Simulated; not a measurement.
**HfZn$_{2}$: single-point calculation**

HfZn$_{2}$ (Fd-3m, 6 atoms in the cell), computed with DFT, r2SCAN, plane waves, PAW, no spin polarisation.

The structure derives from an entry of the Crystallography Open Database. Figures and captions count atoms from 1; the log counts them from 0 in places.

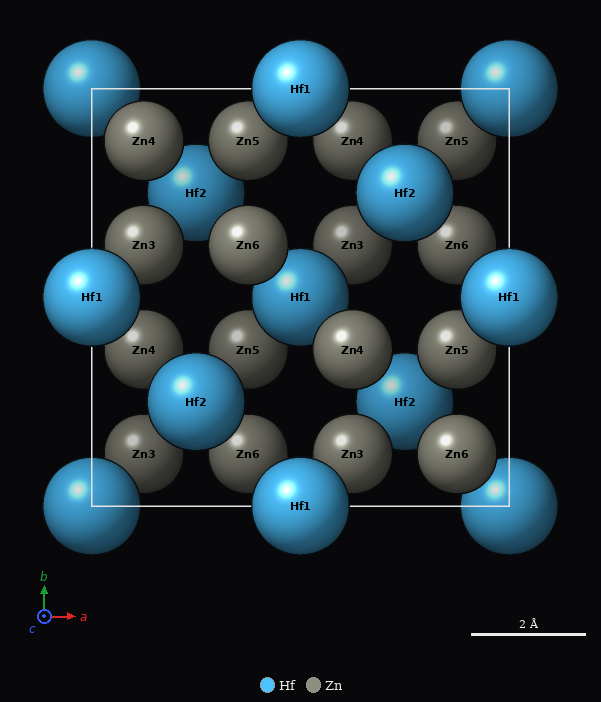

**Figure 1.** The structure (spheres-only view of the cell 4 times as large as that of the calculation, set on its symmetry axes, along the c axis; atoms are numbered from 1 in the order of the input).

Input:
```yaml
crystal:
  lattice:
    - [0.0, 3.6776433368, 3.6776433368]
    - [3.6776433368, 0.0, 3.6776433368]
    - [3.6776433368, 3.6776433368, 0.0]
  atoms:
    - { symbol: Hf, position: [0.5, 0.5, 0.5] }
    - { symbol: Hf, position: [0.75, 0.75, 0.75] }
    - { symbol: Zn, position: [0.125, 0.125, 0.125] }
    - { symbol: Zn, position: [0.625, 0.125, 0.125] }
    - { symbol: Zn, position: [0.125, 0.125, 0.625] }
    - { symbol: Zn, position: [0.125, 0.625, 0.125] }
basis:
  ecutwfc: 500
kpoints:
  mp_grid: { grid: [8, 8, 8], shift: [0.5, 0.5, 0.5] }
hamiltonian:
  xc: r2scan
scf:
  occupations: { method: gaussian, width: 0.1 }
output:
  forces: true
  eigenvalues: true
  stress: true
```

Hardware: 1 thread of Intel Xeon (Sapphire Rapids), 64 GiB of memory available, shared host.

Command:
```bash
dft run input.yaml --threads 1 --pin off --max-ram 2560MiB --backend cpu --events-out ev --progress --plain --runs-dir out
```

What the program printed:
```
Warning: crystal.symmetry: narrowed to the stabiliser of the k-point mesh — unitary ops 48 → 12; excluded 36 operations that carry a point of the 8×8×8 mesh (shift [0.5, 0.5, 0.5]) off the mesh (the run samples exactly the mesh kpoints.mp_grid names, as under crystal.symmetry.detect: false, and its converged state has the mesh's symmetry, not the crystal's; ε∞, the Born charges and the force constants of a linear response (`dielectric:` by the response, `phonons.method: dfpt`) are averaged over those of the crystal's operations that the state keeps within a tolerance, where `mesh_tensors`, `unaveraged_element` or `gamma_mean_max_change_ev_ang2` stands beside them; a row that `dielectric.field_direction` solves alone is averaged likewise, with nothing beside; a Γ-centred mesh of equal divisions is mapped onto itself by every operation and keeps the whole group, as does a half-shifted one under kpoints.further_shifts: images)
Engine: dft, x86_64-unknown-linux-gnu
Pseudopotentials: kind: paw
Pseudopotential: Hf, paw, valence charge 26, recommended cutoff 500 eV (meta_gga), Hf.paw
Pseudopotential: Zn, paw, valence charge 12, recommended cutoff 500 eV (meta_gga), Zn.paw
Functional definition: r2SCAN
  parameter k0 = 0.174
  parameter k1 = 0.065
  parameter a1 = 4.9479
  exchange = r2scan_x(k0 = k0, k1 = k1, a1 = a1)
  correlation = r2scan_c
Crystal: 6 atoms, lattice volume = 99.481 Å³
Basis set: ecut = 500 eV, 2565 PW (Γ), exchange–correlation on 160×160×160 points (64 copies of the dense FFT grid, shifted against one another)
Bands: 60, of which v1, the nominal top of the filled ones, is band 50 counted from 1 (49 counted from 0)
Symmetry: 12 space group operations
k-points: 60 of 512
Non-local potential: Hf, projectors of the file, l = 0: 3, l = 1: 2, l = 2: 2, l = 3: 3
Non-local potential: Zn, projectors of the file, l = 0: 2, l = 1: 2, l = 2: 3, l = 3: 1
PAW form: soft (Blöchl's): semilocal exchange-correlation on the pseudo side does not see the compensation charge
PAW frozen core: Hf, regenerated for the run's functional (the file was generated under x = pbe(κ = 0.804, μ = 0.2195149727645171), c = pbe(β = 0.06672455060314922))
PAW frozen core: Zn, regenerated for the run's functional (the file was generated under x = pbe(κ = 0.804, μ = 0.2195149727645171), c = pbe(β = 0.06672455060314922))
PAW one-centre angular grid: Hf, 974 points (default); XC on 160 Gauss nodes
PAW one-centre angular grid: Zn, 590 points (default); XC on 261 of its mesh's 2673 points in the sphere
Initial density: superposition of atomic densities (neutral atoms: chi_scale 0, normalization atom), corrected by the library's trained network
Initial wavefunctions: pseudopotential atomic-orbital guess
Functional: x = r2scan, c = r2scan; τ floored in thin density (d = 2e-4 eV/Å³)
SCF iter   1: F=—  HF=-44770.380507 eV  |F-HF|=—  |Δ(HF+E_count)|=         —  Δρ=1.98e-2  dr2=3.31e-1  dr2_τ=6.34e-2  ethr=1.77e-3  ⟨swp⟩=5.7  Hψ=11820  notcnv=0  defer=51
preconditioner: auto → Kerker (q_TF=auto, 2.731 Å⁻¹)  [metal: Δε(μ)=0.008 eV  Ē_g=14.897 eV  σ=0.100 eV  W_gap=0.05  n_scr=26 (ndim 8)  ℏωp=36.5 eV  f_vac=0.000  D(μ)=7.55/eV (n_scr^D=64)]
SCF iter   2: F=—  HF=-44770.331181 eV  |F-HF|=—  |Δ(HF+E_count)|=   4.93e-2  Δρ=3.66e-3  dr2=3.68e-2  dr2_τ=2.68e-3  ethr=3.31e-4  ⟨swp⟩=2.0  Hψ=7091  notcnv=0  defer=169
SCF iter   3: F=—  HF=-44770.320285 eV  |F-HF|=—  |Δ(HF+E_count)|=   1.09e-2  Δρ=4.31e-3  dr2=3.15e-2  dr2_τ=4.43e-4  ethr=3.68e-5  ⟨swp⟩=2.0  Hψ=5328  notcnv=0  defer=169
SCF iter   4: F=—  HF=-44770.316188 eV  |F-HF|=—  |Δ(HF+E_count)|=   4.10e-3  Δρ=1.30e-3  dr2=2.69e-3  dr2_τ=2.14e-4  ethr=3.15e-5  ⟨swp⟩=2.2  Hψ=4756  notcnv=0  defer=169
SCF iter   5: F=—  HF=-44770.315275 eV  |F-HF|=—  |Δ(HF+E_count)|=   9.13e-4  Δρ=6.56e-4  dr2=4.41e-4  dr2_τ=2.32e-5  ethr=2.69e-6  ⟨swp⟩=2.5  Hψ=7284  notcnv=0  defer=163
SCF iter   6: F=—  HF=-44770.315504 eV  |F-HF|=—  |Δ(HF+E_count)|=   2.29e-4  Δρ=2.07e-4  dr2=5.29e-5  dr2_τ=1.16e-6  ethr=4.41e-7  ⟨swp⟩=2.0  Hψ=5314  notcnv=0  defer=163
SCF iter   7: F=—  HF=-44770.315513 eV  |F-HF|=—  |Δ(HF+E_count)|=   8.20e-6  Δρ=6.26e-5  dr2=4.73e-6  dr2_τ=1.58e-7  ethr=5.29e-8  ⟨swp⟩=2.0  Hψ=6494  notcnv=0  defer=163
SCF iter   8: F=—  HF=-44770.315515 eV  |F-HF|=—  |Δ(HF+E_count)|=   2.04e-6  Δρ=2.38e-5  dr2=4.28e-7  dr2_τ=1.21e-8  ethr=4.73e-9  ⟨swp⟩=2.0  Hψ=5142  notcnv=0  defer=163
SCF iter   9: F=—  HF=-44770.315515 eV  |F-HF|=—  |Δ(HF+E_count)|=   7.35e-8  Δρ=1.91e-5  dr2=2.36e-7  dr2_τ=3.67e-9  ethr=1.00e-10  ⟨swp⟩=10.3  Hψ=17667  notcnv=0
SCF iter  10: F=-44770.315515 eV  HF=-44770.315515 eV  |F-HF|=1.35e-8  |Δ(HF+E_count)|=   7.57e-8  Δρ=5.78e-6  dr2=2.54e-8  dr2_τ=5.18e-10  ethr=1.00e-10  ⟨swp⟩=3.2  Hψ=14946  notcnv=0
SCF 1 converged in 10 iterations: F = -44770.315515 eV  dr2 = 2.54e-8
  greatest PAW one-centre occupation: 0.998 electrons in one spin orbital (limit 2), on the Hf atom at site 1 (counted from 0), in its partial waves of l = 3
```

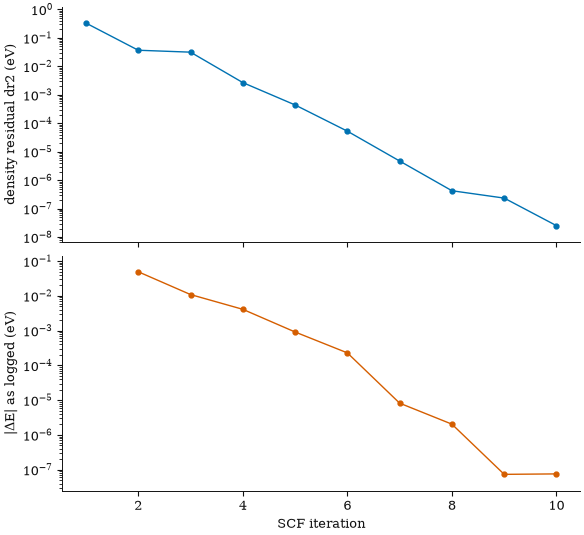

**Figure 2.** Convergence of the self-consistent field: density residual dr2 and size of the energy change against the SCF iteration. The residual falls at every step.

```
SCF converged after 10 iterations
Free energy (F): -44770.315515 eV
Harris-Foulkes:  -44770.315515 eV  (|F-HF|=1.35e-8)
Internal energy: -44770.278159 eV  (E = F + TS)
E sigma→0 (E₀):  -44770.296837 eV
Entropy (-TS):   -0.037356 eV (-6.226 meV/atom)
Fermi energy:    15.315661 eV
--- Per-component energies (eV) ---
  E_band       = 215.133165
  E_kinetic    = 1367.434632
  E_local      = -16351.565950  (includes V_loc(G=0)·N_el)
  E_nonlocal   = -53.475092
  E_hartree    = 7385.009676
  E_xc         = -1066.604198
  E_vxc        = -808.388151  (∫ρ·V_xc dr)
  E_paw        = -21276.878774  (= ΣΔE_a)
  E_vpaw       = 1249.004791  (= ΣTr[D̂ρ^β])
  E_aug_tail   = -0.000177  (compensation charges beyond the density's cutoff)
  E_vtau       = 42.106663  (kinetic-family band-sum trace: ∫τ·v_τ [+ j·A + Jᵃ·Aᵃ] dr)
  E_ewald      = -14774.110844
  E_core_change = -0.087431  (= ΣΔE_core)
  E_smearing   = -0.037356  (= −TS)
  E_closure    = 0.000000  (closes the sum)
  Σ components = -44770.315515   (vs F -44770.315515, Δ=0.00e0)
--- Forces (eV/Å), atoms counted from 1 ---
  atom   1  Hf     0.00461123     0.00461123     0.00461123
  atom   2  Hf    -0.00461123    -0.00461123    -0.00461123
  atom   3  Zn     0.00000000     0.00000000     0.00000000
  atom   4  Zn     0.00000000     0.00000000     0.00000000
  atom   5  Zn     0.00000000    -0.00000000    -0.00000000
  atom   6  Zn     0.00000000     0.00000000     0.00000000
  max |Σ_I F_I| component: 5.57e-29 eV/Å
--- Stress (GPa, compression-positive) ---
       -3.448495      -0.040798      -0.040798
       -0.040798      -3.448495      -0.040798
       -0.040798      -0.040798      -3.448495
  P = ⅓ Tr σ = -3.4485 GPa (-34.485 kbar)
--- Band table (eV; the first three rows and the last of 60) ---
  k-point 0: bands = ["-48.4067", "-48.3667", "-16.4837", "-16.4837", "-16.4829", "-16.2683", "-16.2666", "-16.2666", "3.1506", "3.1587", "3.1587", "3.1597", "3.1619", "3.1628", "3.1628", "3.1808", "3.1808", "3.1812", "3.1904", "3.1904", "3.1908", "3.1975", "5.3662", "7.0291", "7.2876", "7.2917", "7.2917", "7.5817", "7.5817", "7.7603", "7.7683", "7.7683", "8.3499", "8.3547", "8.3547", "8.3592", "8.3603", "8.3603", "8.3808", "8.3808", "8.7841", "8.7841", "8.8000", "12.9004", "13.3632", "13.3863", "13.3863", "13.4963", "13.4963", "14.3207", "14.3207", "14.5874", "18.0846", "19.4496", "19.4496", "19.4562", "19.6960", "19.6960", "21.5006", "21.8302"]
  k-point 1: bands = ["-48.4052", "-48.3682", "-16.4917", "-16.4870", "-16.4797", "-16.2722", "-16.2632", "-16.2591", "3.1516", "3.1573", "3.1577", "3.1597", "3.1621", "3.1656", "3.1657", "3.1791", "3.1793", "3.1810", "3.1896", "3.1903", "3.1907", "3.1964", "5.5580", "7.0931", "7.3036", "7.3280", "7.3302", "7.5957", "7.6087", "7.7439", "7.7887", "7.7935", "8.2857", "8.3148", "8.3275", "8.3525", "8.3562", "8.3573", "8.3738", "8.3749", "8.6851", "8.7313", "8.7882", "11.9482", "12.7400", "13.1572", "13.5417", "13.6401", "13.6687", "14.5770", "14.6111", "15.4069", "18.5315", "19.4117", "19.4806", "19.5592", "19.6701", "19.6853", "20.7908", "20.9388"]
  k-point 2: bands = ["-48.4019", "-48.3716", "-16.5019", "-16.4952", "-16.4764", "-16.2774", "-16.2549", "-16.2493", "3.1534", "3.1573", "3.1582", "3.1597", "3.1629", "3.1683", "3.1687", "3.1770", "3.1771", "3.1807", "3.1876", "3.1889", "3.1904", "3.1945", "5.9919", "7.2505", "7.3506", "7.4017", "7.4052", "7.6464", "7.6680", "7.7212", "7.8431", "7.8609", "8.1452", "8.2171", "8.2443", "8.3389", "8.3430", "8.3535", "8.3635", "8.3709", "8.4994", "8.5740", "8.7878", "10.5530", "12.3979", "12.9110", "13.4809", "13.9646", "14.0103", "14.9589", "14.9719", "15.9110", "18.8244", "18.9418", "19.3778", "19.3837", "19.9271", "20.0834", "20.3971", "20.4451"]
  k-point 59: bands = ["-48.3959", "-48.3775", "-16.5191", "-16.5083", "-16.4606", "-16.2948", "-16.2419", "-16.2333", "3.1551", "3.1591", "3.1611", "3.1620", "3.1657", "3.1659", "3.1662", "3.1782", "3.1795", "3.1800", "3.1837", "3.1840", "3.1900", "3.1921", "6.6866", "7.4682", "7.4842", "7.5136", "7.6329", "7.7872", "7.8550", "7.8906", "7.9218", "7.9454", "8.0518", "8.0672", "8.0958", "8.1993", "8.2098", "8.3395", "8.3441", "8.3474", "8.4061", "8.4078", "8.7199", "8.7526", "11.6828", "12.7122", "13.8872", "14.3070", "14.5943", "15.1305", "15.2487", "15.7829", "17.8202", "18.3693", "19.5874", "19.6909", "19.8164", "20.6702", "21.0381", "21.4281"]
```

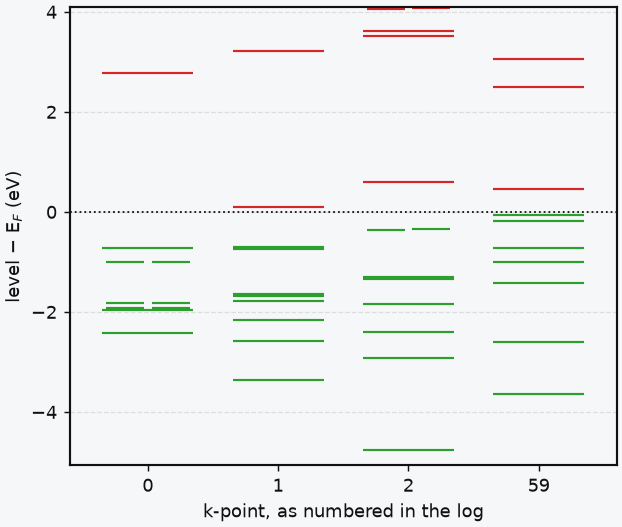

**Figure 3.** Kohn–Sham levels near the Fermi level (dotted) at the few k-points that the log prints; levels within 0.02 eV of each other stand side by side. The system is metallic on the full mesh.

Key numbers:

```csv
quantity,value
outcome,converged
space group (tolerance 0.01 Å),Fd-3m (227)
electrons treated,100
free energy,−44770.3155 eV
Fermi energy,15.316 eV
gap on the k-point mesh,none (metallic)
pressure,−3.45 GPa
largest force (length of the vector),0.008 eV/Å
wall time,36 s
peak memory,0.91 GiB
```

Notes:

Settings chosen away from the usual ones: kpoints.mp_grid.shift set to [0.5, 0.5, 0.5]. Warnings of the run: the k-point mesh lowers the symmetry that the run can use. Spin–orbit coupling is left out, which matters for Hf.
